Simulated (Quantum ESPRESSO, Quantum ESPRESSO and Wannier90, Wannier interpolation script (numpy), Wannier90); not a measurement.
**MnRh: Hall response at cheaper and tighter settings**

Aim: repeat the whole chain for MnRh with tighter settings, and see what each step buys.

Main program and level: Quantum ESPRESSO and Wannier90; PBE, plane waves, spinors with spin–orbit coupling; Wannier interpolation.

### Step 1. Set-up

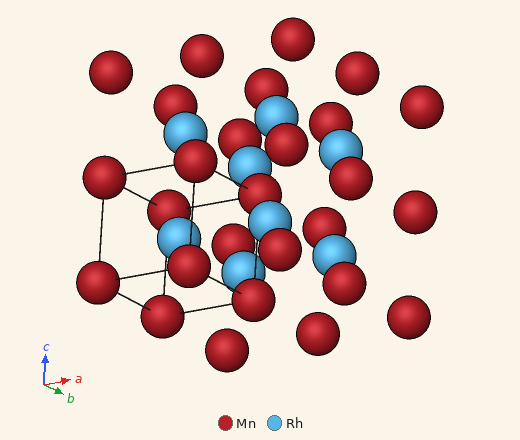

The starting structure, seen from a free direction (manganese red, rhodium blue). 2×2×2 cells are drawn. Some periodic images of atoms are drawn too.

The cell is taken from the Crystallography Open Database. 

### Step 2. Self-consistent run, Quantum ESPRESSO

Without spin–orbit coupling the anomalous Hall conductivity of a collinear magnet vanishes, so the run uses two-component states. It also sets the energy scale for the windows of the Wannier step. With the coupling on, the direction of the moments lowers the symmetry and decides which components may be finite.

Starting order: parallel moments, majority spin along (0.00, 0.00, 1.00).

Contents of scf.in:

```
&control
  calculation = 'scf', prefix = 'w', outdir = './tmp', pseudo_dir = './pseudo'
/
&system
  ibrav = 0, nat = 2, ntyp = 2
  ecutwfc = 72
  occupations = 'smearing', smearing = 'fd', degauss = 0.003675
  nbnd = 55
  noncolin = .true., lspinorb = .true.
  starting_magnetization(1) = 0.350, angle1(1) = 0.0000, angle2(1) = 0.0000
/
&electrons
  conv_thr = 1e-09, mixing_beta = 0.4, mixing_mode = 'plain', electron_maxstep = 100
/
CELL_PARAMETERS angstrom
 3.04400000 0.00000000 0.00000000
 0.00000000 3.04400000 0.00000000
 0.00000000 0.00000000 3.04400000
ATOMIC_SPECIES
 Mn 1.0 Mn.upf
 Rh 1.0 Rh.upf
ATOMIC_POSITIONS crystal
 Mn 0.00000000 0.00000000 0.00000000
 Rh 0.50000000 0.50000000 0.50000000
K_POINTS automatic
 6 6 6 0 0 0
```

On the command line:

```
> OMP_NUM_THREADS=1 mpirun -n 4 pw.x -nk 4 -in scf.in > scf.out
```

What it wrote:

```text
[excerpt: banner, timings and solver notes left out]
Program PWSCF v.7.5 starts
     bravais-lattice index     =            0
     lattice parameter (alat)  =       5.7523  a.u.
     unit-cell volume          =     190.3402 (a.u.)^3
     number of atoms/cell      =            2
     number of atomic types    =            2
     number of electrons       =        32.00
     number of Kohn-Sham states=           55
[...]
Called by *egterg:
     Called by h_psi:
                                        0.00s GPU  (     399 calls)
     General routines
     Parallel routines
=------------------------------------------------------------------------------=
   JOB DONE.
=------------------------------------------------------------------------------=
=------------------------------------------------------------------------------=
   JOB DONE.
=------------------------------------------------------------------------------=
[key lines of the parts left out:]
total magnetization       =     0.00     0.00     4.16 Bohr mag/cell
!    total energy              =    -452.38280317 Ry
the Fermi energy is    18.5090 ev
convergence has been achieved in  11 iterations
```

Elapsed: 62 s, on 4 MPI ranks of Intel Xeon at 2.50GHz (Skylake/Cascade Lake), shared host; 4.1 min of CPU time.

Read from the output:

```
Fermi energy           : 18.51 eV
magnetization          : 0, 0, 4.16 μB
absolute magnetization : 4.25 μB
```

The run ends ferromagnetic, in the typed pattern.

### Step 3. States on the Wannier mesh

This interface needs every point of a uniform mesh, without symmetry, and many empty states for the outer window.

Contents of nscf.in:

```
&control
  calculation = 'nscf', prefix = 'w', outdir = './tmp', pseudo_dir = './pseudo', verbosity = 'low'
/
&system
  ibrav = 0, nat = 2, ntyp = 2
  ecutwfc = 72
  occupations = 'smearing', smearing = 'fd', degauss = 0.003675
  nbnd = 90
  noncolin = .true., lspinorb = .true.
  starting_magnetization(1) = 0.350, angle1(1) = 0.0000, angle2(1) = 0.0000
  nosym = .true., noinv = .true.
/
&electrons
  conv_thr = 1e-09, mixing_beta = 0.4, mixing_mode = 'plain', electron_maxstep = 100, diago_full_acc = .true.
/
CELL_PARAMETERS angstrom
 3.04400000 0.00000000 0.00000000
 0.00000000 3.04400000 0.00000000
 0.00000000 0.00000000 3.04400000
ATOMIC_SPECIES
 Mn 1.0 Mn.upf
 Rh 1.0 Rh.upf
ATOMIC_POSITIONS crystal
 Mn 0.00000000 0.00000000 0.00000000
 Rh 0.50000000 0.50000000 0.50000000
K_POINTS crystal
64
 0.0000000000 0.0000000000 0.0000000000 0.01562500
 0.0000000000 0.0000000000 0.2500000000 0.01562500
 0.0000000000 0.0000000000 0.5000000000 0.01562500
 ... (the rest of the uniform mesh)
```

On the command line:

```
> OMP_NUM_THREADS=1 mpirun -n 4 pw.x -nk 4 -in nscf.in > nscf.out
```

What it wrote:

```text
[excerpt: banner, timings and solver notes left out]
[banner, memory and clock lines left out]
     bravais-lattice index     =            0
     lattice parameter (alat)  =       5.7523  a.u.
     unit-cell volume          =     190.3402 (a.u.)^3
     number of atoms/cell      =            2
     number of atomic types    =            2
     number of electrons       =        32.00
     number of Kohn-Sham states=           90
     kinetic-energy cutoff     =      72.0000  Ry
     charge density cutoff     =     288.0000  Ry
[...]
41.2342  41.2870  47.3662  47.5968  47.6342  48.2246  48.2552  48.2773
    49.2476  49.3845  49.9392  50.0752  50.4218  50.9493  52.4252  53.0075
    55.5583  55.5795  55.9862  56.0060  60.3765  60.4390  61.1120  61.1873
    62.6956  62.7304  63.4867  63.5049  64.0667  64.3810  65.3095  65.3829
    65.4691  66.1639
     the Fermi energy is    18.6149 ev
     (compare with:    18.5090 eV, computed in scf)
     XML data file, pseudopotentials, collected wavefunctions
                                        0.00s GPU  (     692 calls)
                                        0.00s GPU  (     692 calls)
```

Run time: 1.9 min. Hardware: 4 MPI ranks.

### Step 4. Overlaps, projections and spin matrices

Overlaps between neighbouring points give spreads and the position operator; the spin matrices serve the spin current.

Contents of pw2wan.in:

```
&inputpp
  outdir = './tmp', prefix = 'w', seedname = 'w'
  write_mmn = .true., write_amn = .true., write_spn = .true., spn_formatted = .true.
/
```

On the command line:

```
> OMP_NUM_THREADS=1 mpirun -n 4 pw2wannier90.x -in pw2wan.in > pw2wannier90.out
```

What it wrote:

```text
[excerpt: banner, timings and solver notes left out]
[banner, memory and clock lines left out]
     Reading nscf_save data
     ./tmp/w.save/
     IMPORTANT: XC functional enforced from input :
     Exchange-correlation= PBE
                           (   1   4   3   4   0   0   0)
     Any further DFT definition will be discarded
     Please, verify this is what you really want
     Reading collected, re-writing distributed wavefunctions
      Spin CASE ( non-collinear )
  Wannier mode is: standalone
  -----------------
  *** Reading nnkp
  -----------------
[...]
0.000000    0.000000    0.000000  1  1  1    1.000000
[... cut ...]
  *** Compute  A projections
  Number of local k points =       64
  AMN calculated
  ---------------
  *** Compute  M
  ---------------
  Number of local k points =       64
  MMN calculated
  ------------------
  *** Compute  Spin
  ------------------
  Number of local k points =       64
  SPIN calculated
  *** Orbital terms are not computed
  *** SHC terms are not computed
  ----------------
  *** Write bands
  ----------------
  *** Plot info is not printed
  *** Parity info is not printed
  ------------
  *** Stop pp
  ------------
     Internal routines:
     Internal routines:
```

The job ended after 38 s (4 MPI ranks; 2.4 min of CPU time).

### Step 5. Wannier90

The subspace is chosen for smoothness across the zone with the frozen states kept; with no localisation steps the functions are the projections of the trial orbitals on that subspace.

Contents of w.win:

```
num_wann = 36
num_bands = 74
exclude_bands = 1-16
dis_win_max = 62.67
dis_froz_max = 20.51
dis_num_iter = 100
dis_conv_tol = 1e-7
dis_mix_ratio = 0.8
num_iter = 0
conv_tol = 1e-6
conv_window = 4
num_print_cycles = 50
guiding_centres = true
spinors = true
spn_formatted = true
write_u_matrices = true
begin projections
f=0.000000,0.000000,0.000000:s;p;d
f=0.500000,0.500000,0.500000:s;p;d
end projections
begin unit_cell_cart
ang
 3.04400000 0.00000000 0.00000000
 0.00000000 3.04400000 0.00000000
 0.00000000 0.00000000 3.04400000
end unit_cell_cart
begin atoms_frac
Mn 0.00000000 0.00000000 0.00000000
Rh 0.50000000 0.50000000 0.50000000
end atoms_frac
mp_grid = 4 4 4
begin kpoints
 0.0000000000 0.0000000000 0.0000000000
 0.0000000000 0.0000000000 0.2500000000
 0.0000000000 0.0000000000 0.5000000000
 ... (the rest of the uniform mesh)
end kpoints
```

On the command line:

```
> OMP_NUM_THREADS=1 mpirun -n 4 wannier90.x w > wannier90.out
```

What it wrote:

```text
[excerpt: banners, tables of k-points and intermediate centres left out]
                                    SYSTEM
                                    ------
                              Lattice Vectors (Ang)
                    a_1     3.044000   0.000000   0.000000
                    a_2     0.000000   3.044000   0.000000
                    a_3     0.000000   0.000000   3.044000
                   Unit Cell Volume:      28.20551  (Ang^3)
                        Reciprocal-Space Vectors (Ang^-1)
                    b_1     2.064121   0.000000   0.000000
[...]
 All done: wannier90 exiting
```

Numbers from this step:

| Quantity | Value |
| --- | --- |
| gauge-invariant spread | 24.17 Å² |
| diagonal spread | 2.79e-5 Å² |
| off-diagonal spread | 18.20 Å² |
| total spread | 42.37 Å² |

### Step 6. Interpolation on dense meshes

The Berry curvature peaks sharply where spin–orbit coupling splits states near the Fermi energy, so the sum is repeated on finer meshes, and a temperature smooths the occupation step.

A script takes Wannier90's subspace and gauge as they are, with no iterations of its own, and reads the exact spin matrices. Pairs of states closer than 0.02 eV are damped in the spin and orbital sums (the key broadening serves the optics alone). Meshes are rounded to multiples of the Wannier mesh, and the results are averaged over the point group, which imposes its zeros and equalities. Vectors are given as (σ_yz, σ_zx, σ_xy). The axis is that of the majority spin, which the programs print as a positive magnetization (up less down electrons); the magnetic moment of electrons points against their spin, so papers that count along it give the other sign.

Contents of berry.in:

```
seed = w
model = wannier90
reduce_mesh = true
fermi_energy = 18.50902
temperature = 300
threads = 4
electrons = 16
moments = -0.000 0.000 3.518  -0.000 -0.000 0.579
meshes = 24 24 24  56 56 56  84 84 84
outer_window = 10.48 62.67
frozen_window = 10.48 20.51
broadening = 0.2
plane = -0.0 -0.5 -0.5  0 1 0  0 0 1
plane_points = 61
node_window = 0.2
node_mesh = 14
```

On the command line:

```
> python berry.py berry.in
```

What it wrote:

```text
Wannier interpolation of Berry-phase quantities

 bands 74, functions 36, k-points 64 (4 4 4), neighbours 6
 states in the outer window: 64 to 73; frozen: 18 to 23
 subspace: Omega_I = 24.1728 A^2 [...]; least singular value of the projections 1.69e-01; [...]; share on the trial orbitals 0.9904
 total spread 42.3711 A^2
   n      centre (A)                     spread (A^2)
   1    0.0000    0.0000    0.0000     1.6748
   2    0.0000    0.0000    0.0000     1.7735
   3    0.0000    0.0000    0.0000     1.6542
   4    0.0000    0.0000    0.0000     1.7483
   5    0.0000    0.0000    0.0000     1.6542
   6    0.0000    0.0000    0.0000     1.7483
[...]
sums are averaged over 16 operations of the point group (8 with time reversal)
 Fermi level of the model for 16 electrons at 300 K: 18.4658 eV (-43 meV from the typed one)
 model ready after 31 s

 anomalous Hall conductivity at the Fermi level (S/cm)
   mesh            T = 0: yz          zx          xy    |  T: yz          zx          xy       seconds   points summed
   24   24   24          0.0         0.0      -361.8  |         0.0         0.0      -297.8      32.7     13824
   56   56   56          0.0         0.0      -751.6  |         0.0         0.0      -552.4      46.0     18432
   84   84   84          0.0         0.0      -423.9  |         0.0         0.0      -477.5     109.9     46464
 mesh 24 24 24: spin Hall z:xy x:yz y:zx     200.7     494.7     540.5; orbital    1958.7    1748.6    1847.3; Nernst   0.000   0.000   0.079
 mesh 56 56 56: spin Hall z:xy x:yz y:zx     338.2     504.3     487.4; orbital    1929.4    1840.2    1804.2; Nernst   0.000   0.000  -0.285
 mesh 84 84 84: spin Hall z:xy x:yz y:zx     324.0     526.9     499.5; orbital    1920.6    1799.8    1792.6; Nernst   0.000   0.000   0.116
 largest part removed by the averaging on the shifted mesh 24 24 24 (noise of model and mesh): ahc 53, shc 108, ohc 263

 at the Fermi level, T = 300 K: states below 16.000, density of states 1.548 /eV a cell
 anomalous Nernst conductivity yz zx xy (A/(m K)):     0.000     0.000     0.116
 plasma energies xx yy zz (eV):    5.760    5.760    5.742
 spin moment of the model (muB):    0.000    0.000    4.111
 orbital moment about the atoms (muB):   0.0000   0.0000   0.0387
 spin Hall conductivity ((hbar/e) S/cm); rows current, columns field
   x         0.0        0.0        0.0
             0.0        0.0      526.9
             0.0     -499.5        0.0
   y         0.0        0.0     -526.9
             0.0        0.0        0.0
           499.5        0.0        0.0
   z         0.0      324.0        0.0
          -324.0        0.0        0.0
             0.0        0.0        0.0
 orbital (atom-centred) Hall conductivity ((hbar/e) S/cm); rows current, columns field
   x         0.0        0.0        0.0
             0.0        0.0     1799.8
             0.0    -1792.6        0.0
   y         0.0        0.0    -1799.8
             0.0        0.0        0.0
          1792.6        0.0        0.0
   z         0.0     1920.6        0.0
         -1920.6        0.0        0.0
             0.0        0.0        0.0
[...]
curvature map on 61 x 61 points: largest |Omega| x y z (A^2)        0.0     1894.1     1176.7

 touching points of neighbouring bands within 0.2 eV: 13 found (27 s; the search isn't exhaustive)
    k (fractional)              lower band  E-EF (eV)  Chern number
   0.2489  -0.4985  -0.5000       15      -0.149 line or unresolved
  -0.4985   0.2489  -0.5000       15      -0.149 line or unresolved
   0.1545   0.1545  -0.3879       16      -0.175 line or unresolved
   0.1545  -0.1545  -0.3879       16      -0.175 line or unresolved
  -0.1545   0.1545  -0.3879       16      -0.175 line or unresolved
   0.1545  -0.1545   0.3879       16      -0.175 line or unresolved
  -0.1545   0.1545   0.3879       16      -0.175 line or unresolved
   0.2684  -0.4678   0.0000       16       0.148 line or unresolved
  -0.4678   0.2684   0.0000       16       0.148 line or unresolved
  -0.1545  -0.1545  -0.3879       16      -0.175 line or unresolved
  -0.2777  -0.4691   0.0000       16       0.179 line or unresolved
  -0.4691  -0.2777   0.0000       16       0.179 line or unresolved
  -0.1545  -0.1545   0.3879       16      -0.175 line or unresolved

 done after 254 s
```

The job ended after 4.3 min (4 threads; peak memory 0.35 GiB).

The model could not be held against a path, so its sums are not taken as properties.

This step gave:

```
least singular value of the projections : 0.1692
```

### Step 7. SCF on spinors, Quantum ESPRESSO

The chain is run anew with the cutoff, the self-consistent mesh, the Wannier mesh and the top of the frozen window raised together, so their effects aren't told apart.

Starting order: parallel moments, majority spin along (0.00, 0.00, 1.00).

scf.in, as its differences from that of step 2:

```diff
@@ -5,3 +5,3 @@
   ibrav = 0, nat = 2, ntyp = 2
-  ecutwfc = 72
+  ecutwfc = 82
   occupations = 'smearing', smearing = 'fd', degauss = 0.003675
@@ -25,2 +25,2 @@
 K_POINTS automatic
- 6 6 6 0 0 0
+ 7 7 7 0 0 0
```

On the command line:

```
> OMP_NUM_THREADS=1 mpirun -n 4 pw.x -nk 4 -in scf.in > scf.out
```

What it wrote:

```text
[excerpt: banner, timings and solver notes left out]
[banner, memory and clock lines left out]
     bravais-lattice index     =            0
     lattice parameter (alat)  =       5.7523  a.u.
     unit-cell volume          =     190.3402 (a.u.)^3
     number of atoms/cell      =            2
     number of atomic types    =            2
     number of electrons       =        32.00
[...]
xc contribution           =     -74.51700947 Ry
     ewald contribution        =    -324.62661960 Ry
     total magnetization       =     0.00    -0.00     4.07 Bohr mag/cell
     absolute magnetization    =     4.15 Bohr mag/cell
     convergence has been achieved in  12 iterations
     XML data file, charge density, pseudopotentials, collected wavefunctions
                                        0.00s GPU  (     446 calls)
                                        0.00s GPU  (     446 calls)
[key lines of the parts left out:]
!    total energy              =    -452.40064789 Ry
the Fermi energy is    18.3906 ev
```

Wall time 1.7 min (4 MPI ranks).

Numbers from this step:

```yaml
fermi_energy: 18.39 eV
magnetization: 0, 0, 4.07 μB
absolute_magnetization: 4.15 μB
```

The run ends ferromagnetic, in the typed pattern.

Against the run before, the free energy moves by -121 meV an atom.

### Step 8. Wannier90

Wannier90 is run for this member, with no localisation steps.

w.win, as its differences from that of step 5:

```diff
@@ -3,4 +3,4 @@
 exclude_bands = 1-16
-dis_win_max = 62.67
-dis_froz_max = 20.51
+dis_win_max = 64.64
+dis_froz_max = 21.39
 dis_num_iter = 100
@@ -30,7 +30,7 @@
 end atoms_frac
-mp_grid = 4 4 4
+mp_grid = 5 5 5
 begin kpoints
  0.0000000000 0.0000000000 0.0000000000
- 0.0000000000 0.0000000000 0.2500000000
- 0.0000000000 0.0000000000 0.5000000000
+ 0.0000000000 0.0000000000 0.2000000000
+ 0.0000000000 0.0000000000 0.4000000000
  ... (the rest of the uniform mesh)
```

On the command line:

```
> OMP_NUM_THREADS=1 mpirun -n 4 wannier90.x w > wannier90.out
```

What it wrote:

```text
[excerpt: banners, tables of k-points and intermediate centres left out]
                                    SYSTEM
                                    ------
                              Lattice Vectors (Ang)
                    a_1     3.044000   0.000000   0.000000
                    a_2     0.000000   3.044000   0.000000
                    a_3     0.000000   0.000000   3.044000
                   Unit Cell Volume:      28.20551  (Ang^3)
                        Reciprocal-Space Vectors (Ang^-1)
                    b_1     2.064121   0.000000   0.000000
[...]
 All done: wannier90 exiting
```

This step gave:

```
gauge-invariant spread : 24.24 Å²
diagonal spread        : 2.08e-5 Å²
off-diagonal spread    : 18.39 Å²
total spread           : 42.63 Å²
```

(Part 1 of 2 ends here.)

[Logs and program files are shortened in this print: banners, set-up blocks, solver, clock and traceback lines can be left out without a mark of their own.]

[Logs are printed without paths, hosts, clocks, repeated set-up lines and the standing remarks that a program may print on its own settings, such as how far it seeks lower states.]

[Hosts, paths, dates, database ids (printed as entryN), source tags and the programs' standing remarks are cut or masked in the printed files.]

[Where a cell is said to come from a database of computed structures, the database is the Materials Project.]

[Lattice constants of own cells that a recipe calls measured were typed without a cited source.]
